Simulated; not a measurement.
**Single-point calculation, with input and output: Cu**

The run: single-point calculation of Cu (I4/mmm, 8 atoms in the cell). Method and program: DFT, PBEsol, plane waves, PAW, no spin polarisation.

The structure derives from a Materials Project entry. Figures and captions count atoms from 1; the log counts them from 0 in places.

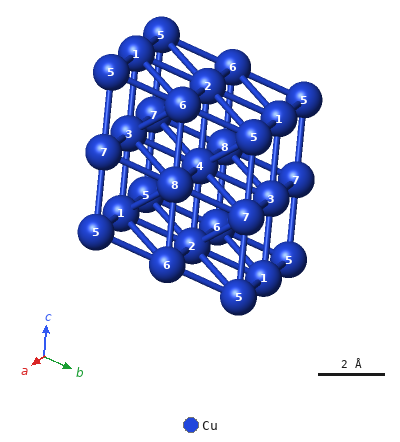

**Figure 1.** The structure (ball-and-stick view of the cell of the calculation, seen slightly off an axis; atoms are numbered from 1 in the order of the input). An atom can appear more than once, as a periodic image.

**Input file**
```yaml
crystal:
  lattice:
    - [-2.8901834438, -2.8901834438, -2.7200144258]
    - [2.8901834438, 2.8901834438, -2.7200144258]
    - [2.8901834438, -2.8901834438, 2.7200144258]
  atoms:
    - { symbol: Cu, position: [0.5, 0.0, 0.0] }
    - { symbol: Cu, position: [0.5, 0.5, 0.0] }
    - { symbol: Cu, position: [0.5, 0.0, 0.5] }
    - { symbol: Cu, position: [0.5, 0.5, 0.5] }
    - { symbol: Cu, position: [0.0, 0.0, 0.0] }
    - { symbol: Cu, position: [0.0, 0.5, 0.0] }
    - { symbol: Cu, position: [0.0, 0.0, 0.5] }
    - { symbol: Cu, position: [0.0, 0.5, 0.5] }
basis:
  ecutwfc: "250 eV"
  precision: f64
kpoints:
  mp_grid: { grid: [16, 16, 16] }
hamiltonian:
  xc: pbesol
scf:
  occupations: { method: fermi_dirac, width: 0.01 }
  eigensolver: { kind: davidson }
output:
  forces: true
  eigenvalues: true
  stress: true
```

Command:
```bash
dft run input.yaml --threads 2 --pin off --max-ram 5120MiB --backend cpu --events-out ev --progress --plain --runs-dir out
```

**The program's output**
```
Warning: basis.ecutwfc = 250 eV is below the records' recommended 420 eV, and the density's cutoff is lower with it unless basis.ecutrho_ratio is high enough to keep the records' density cutoff: compare with a run at a higher cutoff
Engine: dft, x86_64-unknown-linux-gnu
Pseudopotentials: kind: paw
Pseudopotential: Cu, paw, valence charge 19, recommended cutoff 420 eV (normal), Cu.paw
Functional definition: PBEsol
  exchange = pbesol_x
  correlation = pbesol_c
Crystal: 8 atoms, lattice volume = 90.883 Å³
Basis set: ecut = 250 eV, 831 PW (Γ), exchange–correlation on 54×54×54 points (8 copies of the dense FFT grid, shifted against one another)
Bands: 92, of which v1, the nominal top of the filled ones, is band 76 counted from 1 (75 counted from 0)
Symmetry: 128 space group operations
Space group: I4/mmm (ITA 139), of the structure as read, at distance tolerance 4.5e-5 Å
k-points: 349 of 4096
Non-local potential: Cu, projectors of the file, l = 0: 3, l = 1: 2, l = 2: 3, l = 3: 1
PAW form: soft (Blöchl's): semilocal exchange-correlation on the pseudo side does not see the compensation charge
PAW frozen core: Cu, regenerated for the run's functional, and the local potential with it (the file was generated under x = pbe(κ = 0.804, μ = 0.2195149727645171), c = pbe(β = 0.06672455060314922))
PAW one-centre angular grid: Cu, 590 points (default); XC on 64 Gauss nodes
Initial density: superposition of atomic densities (neutral atoms: chi_scale 0, normalization atom), corrected by the library's trained network
Initial wavefunctions: pseudopotential atomic-orbital guess
Functional: x = pbesol(κ = 0.804, μ = 0.12345679012345678), c = pbesol(β = 0.046)
SCF iter   1: F=—  HF=-52692.411331 eV  |F-HF|=—  |Δ(HF+E_count)|=         —  Δρ=6.75e-2  dr2=1.64e0  ethr=1.77e-3  ⟨swp⟩=6.4  Hψ=127390  notcnv=0
preconditioner: auto → Kerker (q_TF=auto, 2.972 Å⁻¹)  [metal: Δε(μ)=0.001 eV  Ē_g=10.563 eV  σ=0.010 eV  W_gap=0.03  n_scr=42 (ndim 8)  ℏωp=36.5 eV  f_vac=0.000  D(μ)=3.11/eV (n_scr^D=18)]
SCF iter   2: F=—  HF=-52690.026136 eV  |F-HF|=—  |Δ(HF+E_count)|=    2.39e0  Δρ=3.63e-2  dr2=8.23e-1  ethr=1.08e-3  ⟨swp⟩=3.2  Hψ=95962  notcnv=0  defer=14
SCF iter   3: F=—  HF=-52689.850162 eV  |F-HF|=—  |Δ(HF+E_count)|=   1.76e-1  Δρ=2.67e-2  dr2=4.64e-1  ethr=5.42e-4  ⟨swp⟩=2.1  Hψ=64235  notcnv=0  defer=1
iter 4 solved again at ethr=1.86e-6 eV; its pass at ethr=3.05e-4 eV (dr2=2.82e-3 eV) is discarded
SCF iter   4: F=—  HF=-52689.676051 eV  |F-HF|=—  |Δ(HF+E_count)|=   1.74e-1  Δρ=2.50e-3  dr2=2.90e-3  ethr=1.86e-6  ⟨swp⟩=3.7  Hψ=127889  notcnv=0  defer=76
SCF iter   5: F=—  HF=-52689.680734 eV  |F-HF|=—  |Δ(HF+E_count)|=   4.68e-3  Δρ=3.36e-4  dr2=6.51e-5  ethr=1.86e-6  ⟨swp⟩=3.0  Hψ=79276  notcnv=0  defer=14
SCF iter   6: F=—  HF=-52689.680725 eV  |F-HF|=—  |Δ(HF+E_count)|=   9.31e-6  Δρ=9.04e-5  dr2=5.92e-6  ethr=4.28e-8  ⟨swp⟩=2.0  Hψ=58739  notcnv=0  defer=6
SCF iter   7: F=-52689.680724 eV  HF=-52689.680724 eV  |F-HF|=7.65e-9  |Δ(HF+E_count)|=   5.62e-7  Δρ=1.08e-5  dr2=5.54e-8  ethr=3.90e-9  ⟨swp⟩=3.0  Hψ=59755  notcnv=0  defer=6
the search or the solves at the SCF's close seem to have found levels that the self-consistency loop had missed (the run counts 4). By its estimate they hold under 1e-12 electrons; where the run keeps them, the occupations were computed again with them
SCF 1 converged in 7 iterations: F = -52689.680724 eV  dr2 = 5.54e-8
  Residual-converged pass: ⟨swp⟩=3.0  Hψ=70217  notcnv=0  max |occ|·‖R‖ = 6.7e-6 eV (tolerance 6.7e-6 eV)  dr2=5.48e-8  dr2_onsite=7.40e-9  max |Δocc| = 3.2e-10
  greatest PAW one-centre occupation: 1.003 electrons in one spin orbital (limit 2), on the Cu atom at site 7 (counted from 0), in its partial waves of l = 1
SCF converged after 7 iterations
Free energy (F): -52689.680724 eV
Harris-Foulkes:  -52689.680724 eV  (|F-HF|=7.65e-9)
Internal energy: -52689.679384 eV  (E = F + TS)
E sigma→0 (E₀):  -52689.680054 eV
Entropy (-TS):   -0.001340 eV (-0.167 meV/atom)
Fermi energy:    17.036842 eV
--- Per-component energies (eV) ---
  E_band       = -2883.900630
  E_kinetic    = 2433.998407
  E_local      = -32075.133438  (includes V_loc(G=0)·N_el)
  E_nonlocal   = 3477.398313
  E_hartree    = 14223.023475
  E_xc         = -706.508199
  E_vxc        = -915.620247  (∫ρ·V_xc dr)
  E_paw        = -13329.358143  (= ΣΔE_a)
  E_vpaw       = -4250.502874  (= ΣTr[D̂ρ^β])
  E_aug_tail   = -0.124259  (compensation charges beyond the density's cutoff)
  E_ewald      = -26714.625159
  E_core_change = 1.649618  (= ΣΔE_core)
  E_smearing   = -0.001340  (= −TS)
  E_closure    = -0.000000  (closes the sum)
  Σ components = -52689.680724   (vs F -52689.680724, Δ=0.00e0)
--- Forces (eV/Å), atoms counted from 1 ---
  atom   1  Cu     0.00000000    -0.00000000    -0.00000000
  atom   2  Cu     0.00000000     0.00000000     0.00000000
  atom   3  Cu     0.00000000     0.00000000    -0.00000000
  atom   4  Cu     0.00000000     0.00000000    -0.00000000
  atom   5  Cu     0.00000000    -0.00000000     0.00000000
  atom   6  Cu     0.00000000     0.00000000     0.00000000
  atom   7  Cu     0.00000000     0.00000000     0.00000000
  atom   8  Cu     0.00000000     0.00000000     0.00000000
  max |Σ_I F_I| component: 1.96e-28 eV/Å
--- Stress (GPa, compression-positive) ---
       -0.279541      -0.000000      -0.000000
       -0.000000      -0.279541      -0.000000
        0.000000      -0.000000       3.283292
  P = ⅓ Tr σ = 0.9081 GPa (9.081 kbar)
--- Band table (eV; the first three rows and the last of 349) ---
  k-point 0: bands = ["-95.9154", "-95.9154", "-95.8980", "-95.8793", "-95.8793", "-95.8793", "-95.8793", "-95.7521", "-53.4661", "-53.4661", "-53.4577", "-53.4577", "-53.4561", "-53.4561", "-53.4561", "-53.4561", "-53.4034", "-53.3975", "-53.3975", "-53.3975", "-53.3975", "-53.3959", "-53.3959", "-53.3332", "-53.3332", "-53.2872", "-53.2872", "-53.2872", "-53.2872", "-53.2430", "-53.1696", "-53.1696", "7.6697", "11.6929", "11.6929", "11.7323", "11.7323", "11.7323", "11.7323", "11.9836", "12.0691", "12.7544", "12.7544", "12.7544", "12.7544", "13.0840", "13.0840", "13.8115", "13.9659", "13.9659", "14.3626", "14.3626", "14.6113", "14.6452", "14.6452", "14.6454", "14.6454", "14.6454", "14.6454", "14.9590", "15.0296", "15.0296", "15.0296", "15.0296", "15.1634", "15.1973", "15.1973", "15.2921", "15.2921", "15.3657", "15.3657", "15.3657", "15.3657", "16.2508", "16.2508", "16.7393", "16.7393", "16.7393", "16.7393", "21.2426", "21.2426", "21.9431", "21.9431", "21.9431", "21.9431", "24.8914", "24.8914", "27.3042", "30.5052", "31.2518", "34.4249", "34.6714"]
  k-point 1: bands = ["-95.9146", "-95.8975", "-95.8962", "-95.8638", "-95.8638", "-95.8638", "-95.8638", "-95.7820", "-53.4655", "-53.4640", "-53.4576", "-53.4562", "-53.4549", "-53.4549", "-53.4549", "-53.4549", "-53.4026", "-53.3953", "-53.3937", "-53.3777", "-53.3777", "-53.3777", "-53.3777", "-53.3328", "-53.3036", "-53.2734", "-53.2734", "-53.2734", "-53.2734", "-53.2499", "-53.2479", "-53.1730", "7.6999", "11.6808", "11.7321", "11.7702", "11.7702", "11.7702", "11.7702", "11.9956", "12.0805", "12.8164", "12.8164", "12.8164", "12.8164", "13.0898", "13.1207", "13.6665", "13.9214", "13.9576", "14.3584", "14.4158", "14.5470", "14.5786", "14.6339", "14.6339", "14.6339", "14.6339", "14.6464", "14.9298", "15.0140", "15.0140", "15.0140", "15.0140", "15.1417", "15.1723", "15.1993", "15.2747", "15.2908", "15.3005", "15.3005", "15.3005", "15.3005", "16.0518", "16.3814", "16.8052", "16.8052", "16.8052", "16.8052", "21.2603", "21.5289", "22.0283", "22.0283", "22.0283", "22.0283", "24.7225", "24.7689", "27.3619", "30.7213", "31.4203", "34.3175", "34.3175"]
  k-point 2: bands = ["-95.9005", "-95.8693", "-95.8693", "-95.8693", "-95.8693", "-95.8650", "-95.8649", "-95.7827", "-53.4502", "-53.4437", "-53.4437", "-53.4437", "-53.4437", "-53.4391", "-53.4316", "-53.4282", "-53.3897", "-53.3896", "-53.3785", "-53.3778", "-53.3778", "-53.3778", "-53.3778", "-53.3180", "-53.2876", "-53.2876", "-53.2876", "-53.2876", "-53.2857", "-53.2601", "-53.2492", "-53.1710", "7.8099", "11.6308", "11.7973", "11.8046", "11.8046", "11.8046", "11.8046", "12.0812", "12.1137", "12.8256", "12.8256", "12.8256", "12.8256", "13.1195", "13.1839", "13.6549", "13.9409", "13.9627", "14.3524", "14.3920", "14.4036", "14.5617", "14.5901", "14.5901", "14.5901", "14.5901", "14.7234", "14.9203", "14.9203", "14.9203", "14.9203", "14.9277", "15.0779", "15.1788", "15.1873", "15.1873", "15.1873", "15.1873", "15.2526", "15.2830", "15.3175", "15.5363", "16.7695", "16.9659", "16.9659", "16.9659", "16.9659", "21.3393", "22.2750", "22.2750", "22.2750", "22.2750", "22.3031", "24.2775", "24.4492", "27.5658", "31.4159", "31.8676", "33.3717", "33.3717"]
  k-point 348: bands = ["-95.9039", "-95.9039", "-95.8905", "-95.8905", "-95.8905", "-95.8905", "-95.8574", "-95.8574", "-53.3888", "-53.3888", "-53.3888", "-53.3888", "-53.3844", "-53.3844", "-53.3750", "-53.3750", "-53.3750", "-53.3750", "-53.3743", "-53.3743", "-53.3743", "-53.3743", "-53.3664", "-53.3664", "-53.3664", "-53.3664", "-53.3574", "-53.3574", "-53.3574", "-53.3574", "-53.3573", "-53.3573", "11.5058", "11.5058", "11.5058", "11.5058", "11.8321", "11.8321", "12.9561", "12.9561", "12.9561", "12.9561", "13.1146", "13.1146", "13.2992", "13.2992", "13.2992", "13.2992", "13.4421", "13.4421", "13.8501", "13.8501", "13.8501", "13.8501", "13.9289", "13.9289", "13.9289", "13.9289", "14.0793", "14.0793", "14.0793", "14.0793", "14.3243", "14.3243", "14.4823", "14.4823", "14.4823", "14.4823", "14.7772", "14.7772", "15.0086", "15.0086", "15.4279", "15.4279", "15.4279", "15.4279", "16.0159", "16.0159", "23.5929", "23.5929", "23.9901", "23.9901", "23.9901", "23.9901", "25.3190", "25.3190", "31.3299", "31.3299", "31.3299", "31.3299", "31.9512", "31.9512"]
```

**Summary**

- outcome: converged
- space group (tolerance 0.01 Å): I4/mmm (139)
- electrons treated: 152
- free energy: −52689.6807 eV
- Fermi energy: 17.037 eV
- gap on the k-point mesh: none (metallic)
- pressure: 0.91 GPa
- largest force (length of the vector): under 0.001 eV/Å
- hardware: 2 threads of Intel Xeon @ 2.50GHz (Skylake/Cascade Lake), 189 GiB of memory available, shared host
- wall time: 2.5 min (CPU time 4.9 min)
- peak memory: 1.1 GiB

Settings chosen away from the usual ones: basis.ecutwfc set to 250 eV (from 420); scf.occupations.method set to fermi_dirac (from gaussian); scf.occupations.width set to 0.01 (from 0.15); scf.eigensolver.kind set to davidson; basis.precision set to f64. These settings are looser than, or depart from, a standard set-up, so the numbers are not reference values for this system. Warnings of the run: the cutoff is below the recommended one.
